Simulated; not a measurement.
# TiO₂: how far functionals differ on the gap

Rutile (TiO₂) in the tetragonal space group P4₂/mnm, a = 4.592 Å and c = 2.957 Å. Every run used the same cell, in the unnamed code. The run uses the measured cell.

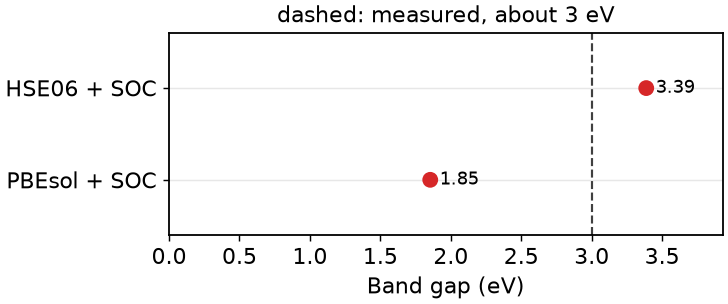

PBEsol + SOC gives the smallest gap, 1.85 eV, and HSE06 + SOC the largest, 3.39 eV. Beside the measured gap of about 3 eV, PBEsol + SOC lies 38 % too low and HSE06 + SOC 13 % too high.

Values given without a source come from calculations.

Wall times in the study that this comes from, which may hold more runs than are used here (unnamed code, PBEsol, spin-orbit, TiO2, 6 atoms, cutoff 420 eV), all on 1 × NVIDIA GB200 with 16 threads of Arm Neoverse V2, shared host:

| run | k-mesh | dense mesh | wall time |
| --- | --- | --- | --- |
| SCF | 4×4×6 | – | 1.4 s |
| relaxation of atoms | 6×6×10 | – | 3.7 s |
| SCF, dense-mesh levels and bands, from a saved state | 6×6×10 | 8×8×12 | 2 s |
| SCF and states at listed k-points, from a saved state | 6×6×10 | – | 2.1 s |
